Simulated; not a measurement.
# Bands of PtSe₂ along high-symmetry lines

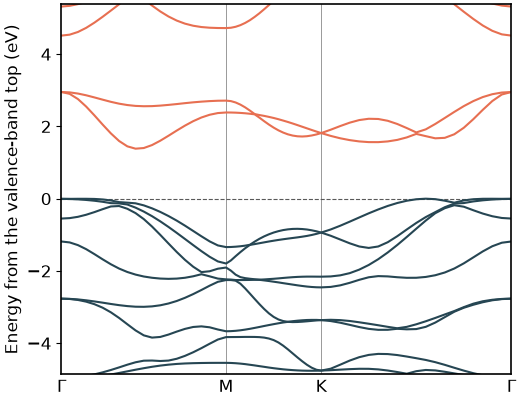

A single layer of PtSe₂ with a hexagonal cell, 2.6 Å from its lowest to its highest nuclei, a = 3.748 Å in the plane. The plot shows bands taken from a PBE calculation by the program (a plane-wave cutoff of 420 eV and 8 × 8 × 1 k-points). Zero is the top of the valence band.

On the lines shown, the highest filled state is between Γ and K (about 45 % of the way from Γ), the lowest empty one between Γ and M (about 45 % of the way from Γ). The gap between them is 1.38 eV and indirect; the smallest vertical gap is 1.51 eV, between Γ and M (about 45 % of the way from Γ). Another maximum, between Γ and M (about 15 % of the way from Γ), lies only 3 meV lower. Gaps from PBE tend to fall short of measured ones, often by a third or more. Spin–orbit coupling is left out.

Measured cost: 3.2 s on 4 threads of Intel Xeon Platinum 8559C (Emerald Rapids), shared host (SCF and bands, PBE, PtSe2, 3 atoms, k-mesh 8×8×1, cutoff 420 eV).
